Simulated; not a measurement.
# Formation energy of Ni_P in NbPO₅

Ni on a P site (Ni_P) in NbPO₅ (P4/n), in a supercell of 56 atoms, by LDA, at geometries from PBEsol. Formation energies are given with chemical potentials of the pure elements. For P that is the P-rich limit. Other conditions shift all charge states alike, by an amount that depends on the compounds of Ni too. The solid line is the lowest formation energy, dotted lines continue each charge state, and the slope is the charge.

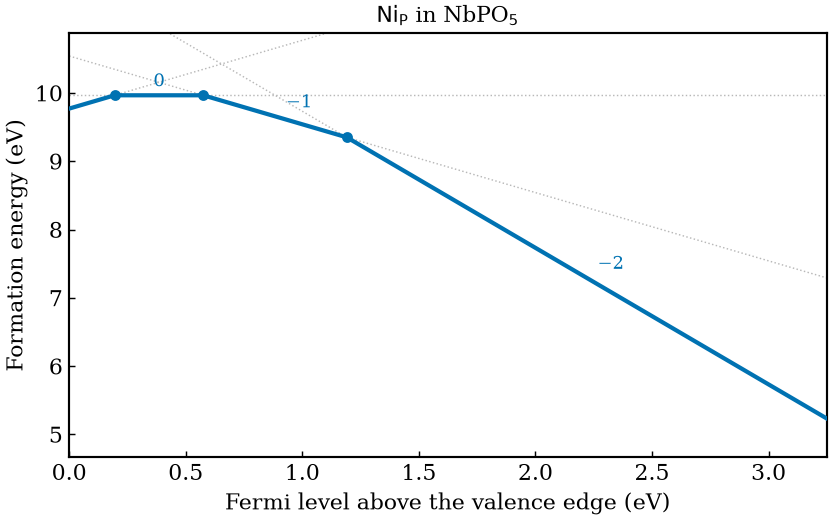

As the Fermi level rises through the gap, the lowest state goes +1 → 0 → −1 → −2. The transition levels are ε(+1/0) = 0.19 eV, ε(0/−1) = 0.58 eV and ε(−1/−2) = 1.19 eV, counted from the valence edge. ε(+1/0) lies so close to a band edge that a cell of 56 atoms can't tell it from a shallow level.

Charge states from +1 to −2 were run. The corrections for finite cell size reach 0.33 eV. LDA gives a gap of 3.25 eV, probably less than the measured one, and it can misplace deep levels by several tenths of an eV. Ni is taken from the pure element. If one of its compounds is more stable under these conditions, the defect costs more, by the same amount in every charge state. Whether NbPO₅ takes this structure at room conditions isn't tested here.

Values given without a source come from calculations.

Measured cost of this study's runs, whether or not they are used above, all on 8 threads of Arm Neoverse V2, shared host:

| run | level | formula | atoms | charge | k-mesh | cutoff | runs | wall time |
| --- | --- | --- | --- | --- | --- | --- | --- | --- |
| SCF | LDA, spin-polarised | Nb8NiP7O40 | 56 | -2 | 1×1×1 | 420 eV | 2 | 31 s each |
| SCF | LDA | Nb8NiP7O40 | 56 | -1 | 1×1×1 | 420 eV | 1 | 15 s |
| SCF | LDA, spin-polarised | Nb8NiP7O40 | 56 | -1 | 1×1×1 | 420 eV | 2 | 32 to 33 s each |
| SCF | LDA, spin-polarised | Nb8NiP7O40 | 56 | 0 | 1×1×1 | 420 eV | 3 | 33 to 37 s each |
| SCF | LDA | Nb8NiP7O40 | 56 | +1 | 1×1×1 | 420 eV | 1 | 13 s |
| SCF | LDA, spin-polarised | Nb8NiP7O40 | 56 | +1 | 1×1×1 | 420 eV | 2 | 32 to 36 s each |
| SCF | LDA | NbPO5 | 28 | 0 | 1×1×2 | 420 eV | 1 | 3.1 s |
| SCF and bands | LDA | NbPO5 | 14 | 0 | 5×5×7 | 420 eV | 1 | 52 s |
| place-levels (post-processing) | LDA | Nb8NiP7O40 | 56 | 0 | – | – | 1 | 0.58 s |

Each time is that of one step. Some steps read the files of earlier runs, which need not all be listed here.
